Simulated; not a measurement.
## Geometry relaxation, with input and output: ZnNH$_{4}$ClO

The run: geometry relaxation of ZnNH$_{4}$ClO. Method and program: RKS PBE0-D4/def2-SVP.

The input holds or restrains some coordinates. Figures and captions count atoms from 1; the log counts them from 0 in places.

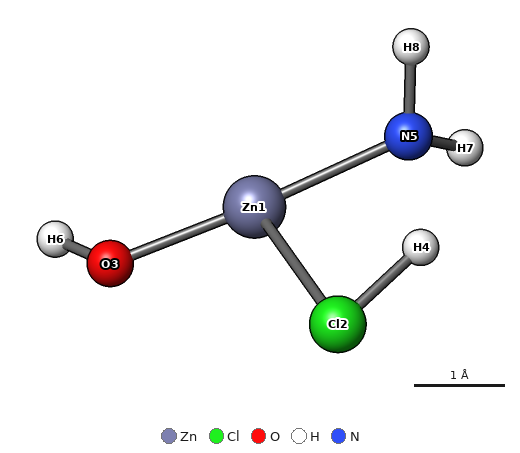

**Figure 1.** The structure as given in the input (ball-and-stick view, seen at a tilt; atoms are numbered from 1 in the order of the input). Sticks mark near contacts.

Input file
```yaml
crystal:
  periodic: [false, false, false]
  atoms:
    - {symbol: Zn, position_ang: [-0.539900, 0.176700, -0.350600]}
    - {symbol: Cl, position_ang: [-0.374000, -0.408200, 2.087900]}
    - {symbol: O, position_ang: [-2.205900, 0.619100, -0.529800]}
    - {symbol: H, position_ang: [0.829200, -0.525100, 1.582200]}
    - {symbol: N, position_ang: [1.308100, -0.223500, -0.219000]}
    - {symbol: H, position_ang: [-2.603400, 0.865900, -1.361000]}
    - {symbol: H, position_ang: [1.633700, -1.023800, -0.746800]}
    - {symbol: H, position_ang: [1.952200, 0.518900, -0.463000]}
basis:
  gaussian: {orbitals: def2-SVP}
hamiltonian: {xc: pbe0, dispersion: d4}
relax: {f_tol: 0.04, max_steps: 150, escape_saddle: false, constraints: [{distance: [0, 4]}, {distance: [1, 3]}, {distance: [0, 1]}, {distance: [3, 4]}]}
```

Run on 8 threads of Intel Xeon, 31 GiB of memory available, shared host.

Command:
```bash
dft run in.yaml --threads 8 --pin off --events-out ev --progress --plain --max-ram 19148MiB
```

Output
```
Functional definition: PBE0
  name "PBE0"
  cite "Adamo & Barone, J. Chem. Phys. 110, 6158 (1999) doi:10.1063/1.478522"
  cite "Perdew, Burke & Ernzerhof, Phys. Rev. Lett. 77, 3865 (1996) doi:10.1103/PhysRevLett.77.3865"
  parent pbe
  parameter a = 0.25
  parameter kappa = 0.804
  parameter beta = 0.06672455060314922
  exchange = (1 - a)*pbe_x(kappa = kappa, mu = beta*pi^2/3) + a*exact_x
  correlation = pbe_c(beta = beta)
1009 factors; integrals over basis functions are off by at most 4.3e-4 eV
mean field evaluation 1: about -64505.7443 eV, gradient 7.8e1 eV
mean field evaluation 2: about -64481.4184 eV, gradient 1.3e2 eV
mean field evaluation 4: about -64516.6432 eV, gradient 9.5e0 eV
mean field evaluation 8: about -64516.9093 eV, gradient 1.8e-1 eV
mean field evaluation 16: about -64516.9094 eV, gradient 8.5e-5 eV
mean field -64516.90936284 eV, -2370.9526879524 hartree, gradient 8.5e-5 eV, S^2 0.000000; 0 other end points of the search recorded, 0 dependent functions left out
the calculation of the forces begins
reference -64516.90939618 eV, -2370.9526891776 hartree; 33, 33 occupied and 64, 64 virtual orbitals, 1009 factors
relax step   1: F+E_penalty+E_count = -64517.03513348 eV  Δ(F+E_penalty+E_count) = +0.000e0 eV  max|allowed force component| = 9.930e-1 eV/Å  Δτ_max = 0.0000 Å  (26 SCF iters, accepted)
  distance Zn 0 - N 4 held at 1.895411 Å   reaction = +7.5280e-1 eV/Å
  distance Cl 1 - H 3 held at 1.310377 Å   reaction = -9.0438e-1 eV/Å
  distance Zn 0 - Cl 1 held at 2.513148 Å   reaction = -5.4903e-1 eV/Å
  distance H 3 - N 4 held at 1.888023 Å   reaction = +3.7985e-1 eV/Å
these checks for a lower state are left out or cut short: starts, cluster_reference, orbital_swaps, neighbouring_geometries, increment
1009 factors; integrals over basis functions are off by at most 3.3e-4 eV
mean field -64516.92519071 eV, -2370.9532696161 hartree, gradient 1.0e-5 eV, S^2 0.000000; 0 other end points of the search recorded, 0 dependent functions left out
the calculation of the forces begins
reference -64516.92522387 eV, -2370.9532708345 hartree; 33, 33 occupied and 64, 64 virtual orbitals, 1009 factors
relax step   2: F+E_penalty+E_count = -64517.04975117 eV  Δ(F+E_penalty+E_count) = -1.462e-2 eV  max|allowed force component| = 6.657e-1 eV/Å  Δτ_max = 0.2055 Å  (31 SCF iters, accepted)
  distance Zn 0 - N 4 held at 1.895411 Å   reaction = +3.1398e-1 eV/Å
  distance Cl 1 - H 3 held at 1.310377 Å   reaction = -9.4976e-1 eV/Å
  distance Zn 0 - Cl 1 held at 2.513148 Å   reaction = -5.4038e-1 eV/Å
  distance H 3 - N 4 held at 1.888023 Å   reaction = +1.3999e-1 eV/Å
these checks for a lower state are left out or cut short: starts, cluster_reference, orbital_swaps, neighbouring_geometries, increment
1009 factors; integrals over basis functions are off by at most 3.9e-4 eV
mean field -64516.97811892 eV, -2370.9552146918 hartree, gradient 2.7e-5 eV, S^2 0.000000; 0 other end points of the search recorded, 0 dependent functions left out
the calculation of the forces begins
reference -64516.97815216 eV, -2370.9552159133 hartree; 33, 33 occupied and 64, 64 virtual orbitals, 1009 factors
relax step   3: F+E_penalty+E_count = -64517.10262850 eV  Δ(F+E_penalty+E_count) = -5.288e-2 eV  max|allowed force component| = 4.528e-1 eV/Å  Δτ_max = 0.1111 Å  (30 SCF iters, accepted)
  distance Zn 0 - N 4 held at 1.895411 Å   reaction = +2.6035e-1 eV/Å
  distance Cl 1 - H 3 held at 1.310377 Å   reaction = -9.4214e-1 eV/Å
  distance Zn 0 - Cl 1 held at 2.513148 Å   reaction = -5.2718e-1 eV/Å
  distance H 3 - N 4 held at 1.888023 Å   reaction = +2.7654e-1 eV/Å
these checks for a lower state are left out or cut short: starts, cluster_reference, orbital_swaps, neighbouring_geometries, increment
1009 factors; integrals over basis functions are off by at most 4.1e-4 eV
mean field evaluation 32: about -64516.9067 eV, gradient 2.8e-1 eV
mean field -64516.99718397 eV, -2370.9559153194 hartree, gradient 2.0e-5 eV, S^2 0.000000; 0 other end points of the search recorded, 0 dependent functions left out
the calculation of the forces begins
reference -64516.99721749 eV, -2370.9559165512 hartree; 33, 33 occupied and 64, 64 virtual orbitals, 1009 factors
relax step   4: F+E_penalty+E_count = -64517.12127901 eV  Δ(F+E_penalty+E_count) = -1.865e-2 eV  max|allowed force component| = 1.096e-1 eV/Å  Δτ_max = 0.1519 Å  (29 SCF iters, accepted)
  distance Zn 0 - N 4 held at 1.895411 Å   reaction = +2.5102e-1 eV/Å
  distance Cl 1 - H 3 held at 1.310377 Å   reaction = -9.1771e-1 eV/Å
  distance Zn 0 - Cl 1 held at 2.513148 Å   reaction = -5.0356e-1 eV/Å
  distance H 3 - N 4 held at 1.888023 Å   reaction = +4.4205e-1 eV/Å
these checks for a lower state are left out or cut short: starts, cluster_reference, orbital_swaps, neighbouring_geometries, increment
1009 factors; integrals over basis functions are off by at most 4.2e-4 eV
mean field -64516.96591074 eV, -2370.9547660495 hartree, gradient 9.3e-6 eV, S^2 0.000000; 0 other end points of the search recorded, 0 dependent functions left out
the calculation of the forces begins
reference -64516.96594456 eV, -2370.9547672924 hartree; 33, 33 occupied and 64, 64 virtual orbitals, 1009 factors
relax step   5: F+E_penalty+E_count = -64517.08955391 eV  Δ(F+E_penalty+E_count) = +3.173e-2 eV  max|allowed force component| = 1.824e0 eV/Å  Δτ_max = 0.1519 Å  (30 SCF iters, rejected (line search))
  distance Zn 0 - N 4 held at 1.895411 Å   reaction = +1.3609e-1 eV/Å
  distance Cl 1 - H 3 held at 1.310377 Å   reaction = -9.5119e-1 eV/Å
  distance Zn 0 - Cl 1 held at 2.513148 Å   reaction = -5.1311e-1 eV/Å
  distance H 3 - N 4 held at 1.888023 Å   reaction = +4.0349e-1 eV/Å
these checks for a lower state are left out or cut short: starts, cluster_reference, orbital_swaps, neighbouring_geometries, increment
1009 factors; integrals over basis functions are off by at most 4.2e-4 eV
mean field -64517.00708638 eV, -2370.9562792265 hartree, gradient 1.0e-5 eV, S^2 0.000000; 0 other end points of the search recorded, 0 dependent functions left out
the calculation of the forces begins
reference -64517.00711999 eV, -2370.9562804614 hartree; 33, 33 occupied and 64, 64 virtual orbitals, 1009 factors
relax step   6: F+E_penalty+E_count = -64517.13066468 eV  Δ(F+E_penalty+E_count) = -9.386e-3 eV  max|allowed force component| = 6.534e-2 eV/Å  Δτ_max = 0.0759 Å  (31 SCF iters, accepted)
  distance Zn 0 - N 4 held at 1.895411 Å   reaction = +1.6560e-1 eV/Å
  distance Cl 1 - H 3 held at 1.310377 Å   reaction = -9.4349e-1 eV/Å
  distance Zn 0 - Cl 1 held at 2.513148 Å   reaction = -5.1740e-1 eV/Å
  distance H 3 - N 4 held at 1.888023 Å   reaction = +4.5162e-1 eV/Å
these checks for a lower state are left out or cut short: starts, cluster_reference, orbital_swaps, neighbouring_geometries, increment
1009 factors; integrals over basis functions are off by at most 4.2e-4 eV
mean field -64517.00878166 eV, -2370.9563415267 hartree, gradient 1.0e-5 eV, S^2 0.000000; 0 other end points of the search recorded, 0 dependent functions left out
the calculation of the forces begins
reference -64517.00881529 eV, -2370.9563427626 hartree; 33, 33 occupied and 64, 64 virtual orbitals, 1009 factors
relax step   7: F+E_penalty+E_count = -64517.13217372 eV  Δ(F+E_penalty+E_count) = -1.509e-3 eV  max|allowed force component| = 1.917e-2 eV/Å  Δτ_max = 0.0568 Å  (31 SCF iters, accepted)
  distance Zn 0 - N 4 held at 1.895411 Å   reaction = +1.4183e-1 eV/Å
  distance Cl 1 - H 3 held at 1.310377 Å   reaction = -9.5561e-1 eV/Å
  distance Zn 0 - Cl 1 held at 2.513148 Å   reaction = -5.2228e-1 eV/Å
  distance H 3 - N 4 held at 1.888023 Å   reaction = +4.5808e-1 eV/Å
1009 factors; integrals over basis functions are off by at most 4.2e-4 eV
mean field evaluation 64: about -64516.7150 eV, gradient 1.0e1 eV
```

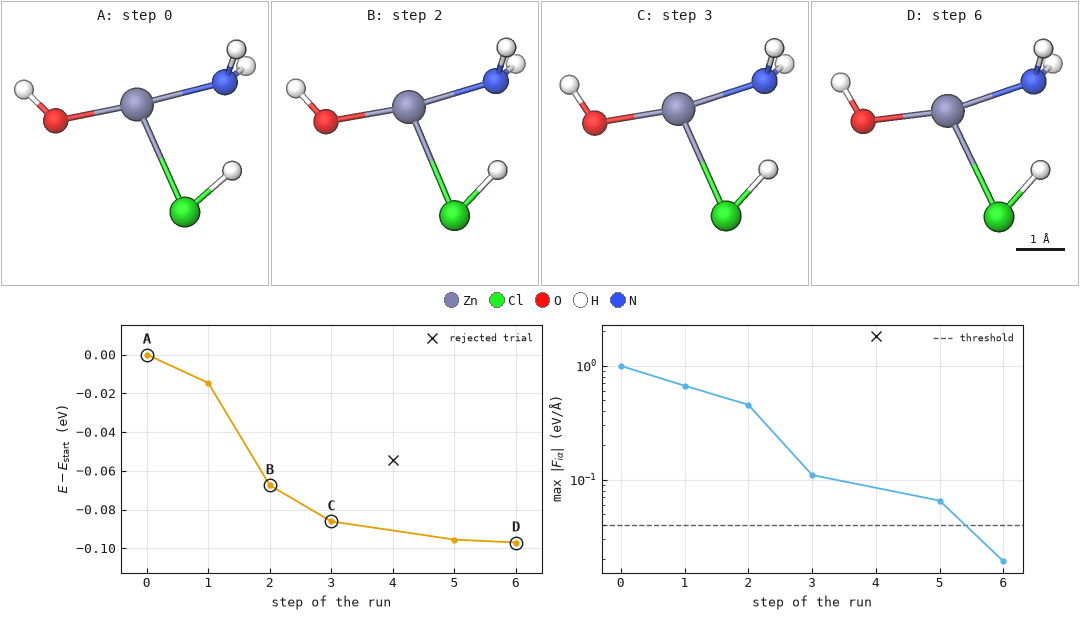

**Figure 2.** Frames of the restrained relaxation (ball-and-stick view, seen at a tilt) above the curves, on which the letters mark them (the first geometry is step 0 here and step 1 in the log).

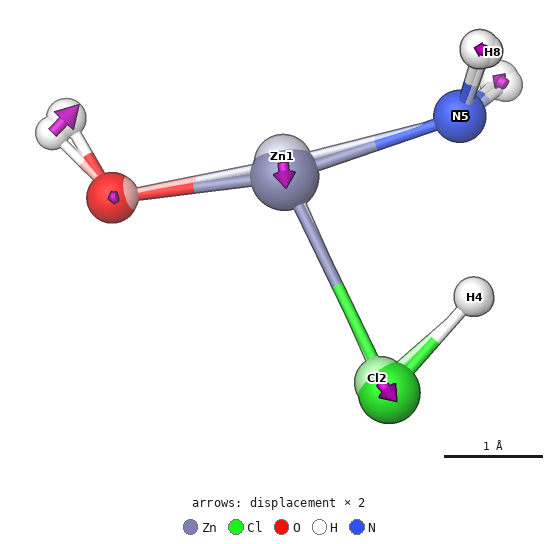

**Figure 3.** Start (faint) and end (solid) with the displacements as pink arrows, magnified 2 times (ball-and-stick view, seen at a tilt). The two geometries are laid on each other by the best rigid fit. The atom that moves furthest after the best rigid fit is H6 (0.21 Å). By element the largest moves are H 0.21 Å, Zn 0.14 Å, Cl 0.14 Å, O 0.06 Å, N 0.03 Å. Among the contacts that change: Zn1–O3 1.733 → 1.784 Å, O3–H6 0.954 → 0.962 Å, N5–H7 1.012 → 1.019 Å. Among the angles that change: Zn1–O3–H6 123.8° → 113.3°, O3–Zn1–N5 176.7° → 168.0°, Cl2–Zn1–O3 102.9° → 109.2°. The energy falls by 0.097 eV in 6 geometry steps. The largest force component goes from 0.99 to 0.019 eV/Å. The line search rejected the trial step at point 4 (counted from 0) and went back. (Atoms are counted from 1 in the order of the input.)

```
mean field -64517.00878166 eV, -2370.9563415267 hartree, gradient 1.0e-5 eV, S^2 0.000000; 1 other end points of the search recorded, 0 dependent functions left out
the calculation of the forces begins
reference -64517.00881529 eV, -2370.9563427626 hartree; 33, 33 occupied and 64, 64 virtual orbitals, 1009 factors
Total energy: -64517.13220735 eV, -2370.9608773373 hartree
Atom 0 at    -0.567083     0.163473    -0.213891 Å, force     0.082356     0.091574    -0.513911 eV/Å
Atom 1 at    -0.328235    -0.437524     2.214620 Å, force    -0.775641    -0.061689     0.980521 eV/Å
Atom 2 at    -2.261284     0.615635    -0.542104 Å, force     0.009492    -0.007395     0.004938 eV/Å
Atom 3 at     0.802111    -0.513286     1.556086 Å, force     0.942493     0.005498    -0.917576 eV/Å
Atom 4 at     1.288316    -0.222679    -0.244964 Å, force    -0.258544    -0.022442     0.443084 eV/Å
Atom 5 at    -2.420370     0.852975    -1.460654 Å, force     0.003426    -0.000971     0.001972 eV/Å
Atom 6 at     1.584205    -1.011430    -0.818581 Å, force    -0.013562    -0.001397    -0.000906 eV/Å
Atom 7 at     1.902341     0.552835    -0.490611 Å, force     0.009981    -0.003178     0.001878 eV/Å
Dipole moment:     0.540336    -0.022737    -0.442501 e Å
```

Trajectory as extended XYZ (Å, eV, eV/Å), 7 frames, from step=1 to step=7
```
8
Properties=species:S:1:pos:R:3:forces:R:3 step=1 energy=-64517.03513
Zn   -0.5399    0.1767   -0.3506    1.2061  -0.1789  -0.1910
Cl   -0.3740   -0.4082    2.0879   -0.8425  -0.1268   1.2254
O    -2.2059    0.6191   -0.5298   -0.9930   0.1918   0.1588
H     0.8292   -0.5251    1.5822    0.6703   0.0900  -0.9067
N     1.3081   -0.2235   -0.2190   -0.2935  -0.0206   0.2874
H    -2.6034    0.8659   -1.3610    0.0448   0.0497  -0.3157
H     1.6337   -1.0238   -0.7468    0.0442  -0.3315  -0.1966
H     1.9522    0.5189   -0.4630    0.1637   0.3262  -0.0615
8
Properties=species:S:1:pos:R:3:forces:R:3 step=2 energy=-64517.04975
Zn   -0.4959    0.1533   -0.2646    0.4706   0.0721  -0.7301
Cl   -0.4542   -0.4216    2.1816   -0.6132  -0.0753   0.8219
O    -2.1794    0.5898   -0.4851   -0.6657   0.1380   0.0242
H     0.6597   -0.4518    1.4921    1.1987  -0.1166  -0.5773
N     1.3600   -0.2312   -0.2473   -0.1966   0.0233   0.1175
H    -2.5391    0.8566   -1.3334    0.1849  -0.0242  -0.0828
H     1.6631   -1.0272   -0.8180   -0.1632   0.0812   0.2297
H     1.9858    0.5322   -0.5254   -0.2154  -0.0985   0.1969
8
Properties=species:S:1:pos:R:3:forces:R:3 step=3 energy=-64517.10263
Zn   -0.5187    0.1675   -0.2826    0.3919   0.0568  -0.5254
Cl   -0.4027   -0.4104    2.1605   -0.7121  -0.0796   0.9408
O    -2.2079    0.6070   -0.5157   -0.4528   0.0738   0.0973
H     0.7460   -0.5052    1.5372    0.9788  -0.0012  -0.7776
N     1.3346   -0.2269   -0.2351   -0.1863  -0.0343   0.2007
H    -2.5568    0.8590   -1.3720    0.1643  -0.0110  -0.1237
H     1.6399   -1.0249   -0.7961   -0.0831   0.0278   0.0880
H     1.9657    0.5339   -0.4963   -0.1008  -0.0323   0.0999
8
Properties=species:S:1:pos:R:3:forces:R:3 step=4 energy=-64517.12128
Zn   -0.5534    0.1156   -0.2691    0.2066   0.1380  -0.4294
Cl   -0.3721   -0.4075    2.1823   -0.7292  -0.0851   0.9714
O    -2.2644    0.5168   -0.5373   -0.0645   0.0104   0.0121
H     0.7707   -0.4737    1.5445    0.9593  -0.0162  -0.8366
N     1.3109   -0.2258   -0.2475   -0.3987  -0.0542   0.4270
H    -2.4358    0.9506   -1.3762   -0.0334   0.0074  -0.1096
H     1.6183   -1.0225   -0.8013    0.0489  -0.0587  -0.0195
H     1.9258    0.5464   -0.4956    0.0110   0.0583  -0.0155
8
Properties=species:S:1:pos:R:3:forces:R:3 step=5 energy=-64517.08955 accepted=F
Zn   -0.5618    0.1552   -0.2370    0.1121   0.1650  -0.4221
Cl   -0.3324   -0.4107    2.2008   -0.7629  -0.0647   1.0159
O    -2.2594    0.6353   -0.5102   -0.3400   0.3353  -1.8245
H     0.8009   -0.5377    1.5553    0.8974   0.0264  -0.8978
N     1.2950   -0.2256   -0.2400   -0.2497  -0.1387   0.3176
H    -2.4485    0.8351   -1.4739    0.3521  -0.3629   1.7798
H     1.5902   -1.0033   -0.8314    0.0105   0.0481   0.0336
H     1.9161    0.5516   -0.4636   -0.0195  -0.0085  -0.0024
8
Properties=species:S:1:pos:R:3:forces:R:3 step=6 energy=-64517.13066
Zn   -0.5640    0.1427   -0.2316    0.1051   0.1175  -0.4873
Cl   -0.3399   -0.4240    2.2066   -0.7622  -0.0700   0.9760
O    -2.2674    0.5648   -0.5453   -0.0122   0.0357  -0.0653
H     0.7941   -0.5002    1.5544    0.9461   0.0013  -0.8926
N     1.2957   -0.2231   -0.2446   -0.3029  -0.0474   0.4299
H    -2.4217    0.9029   -1.4336    0.0079  -0.0401   0.0450
H     1.5937   -1.0142   -0.8133    0.0114  -0.0184  -0.0042
H     1.9097    0.5510   -0.4928    0.0068   0.0215  -0.0014
8
Properties=species:S:1:pos:R:3:forces:R:3 step=7 energy=-64517.13217
Zn   -0.5671    0.1635   -0.2139    0.0824   0.0916  -0.5139
Cl   -0.3282   -0.4375    2.2146   -0.7756  -0.0617   0.9805
O    -2.2613    0.6156   -0.5421    0.0095  -0.0074   0.0049
H     0.8021   -0.5133    1.5561    0.9425   0.0055  -0.9176
N     1.2883   -0.2227   -0.2450   -0.2585  -0.0224   0.4431
H    -2.4204    0.8530   -1.4607    0.0034  -0.0010   0.0020
H     1.5842   -1.0114   -0.8186   -0.0136  -0.0014  -0.0009
H     1.9023    0.5528   -0.4906    0.0100  -0.0032   0.0019
```

Results in brief

- outcome: converged under the restraints of the input
- total energy: −64517.1322 eV
- mean-field energy: −64517.0088 eV
- dispersion energy: −0.1234 eV
- SCF solution under orbital rotations: stable
- largest force (length of the vector) at the end, held atoms and coordinates included: 1.315 eV/Å
- dipole moment: 3.36 D
- wall time: 4.3 s (CPU time 25 s)
- peak memory: 0.24 GiB
